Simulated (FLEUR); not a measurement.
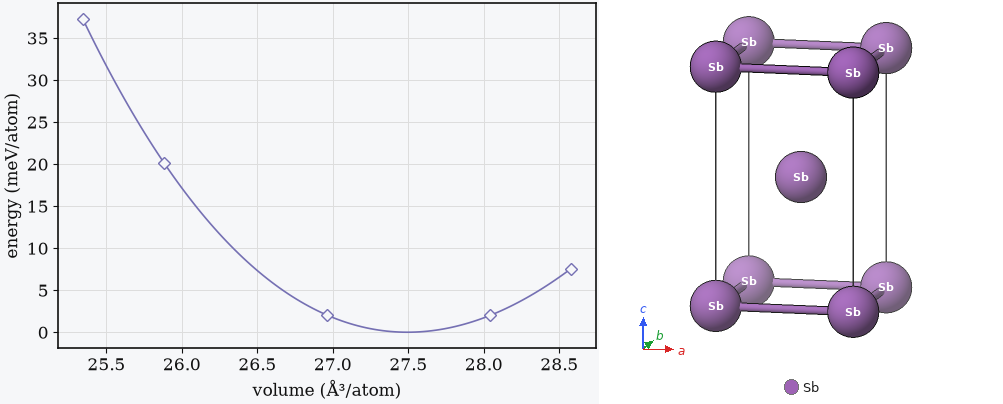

Method: all-electron LAPW DFT, no spin polarisation; energies at scaled volumes of the given cell, shape and fractions fixed, counted from the fit's minimum, third-order Birch-Murnaghan fit (FLEUR MaX-R8.1 (later development tree)). Level: r2SCAN.

k mesh 12×12×12; occupations Fermi–Dirac; smearing width 0.05 eV; potentials all electron; program settings basis FLAPW, kmax 4.1 1/bohr.

Cell as given: a = 3.511 Å, b = 3.511 Å, c = 3.511 Å, α = 126.63°, β = 126.63°, γ = 78.85°; 1 atom.

Figure. Energy against volume for Sb, space group I4/mmm (No. 139). The conventional cell is drawn beside the plot.

A third-order Birch–Murnaghan fit gives V0 = 27.49 Å³/atom, B0 = 61 GPa and B′ = 4.6. The energy is 37.27 meV/atom at volume 25.34 Å³/atom and 7.58 meV/atom at 28.58 Å³/atom; the lowest computed point is at volume 28.04 Å³/atom (2.01 meV/atom).

Note: shape and atomic fractions are frozen while scaling, which makes layered, chain and framework solids too stiff.
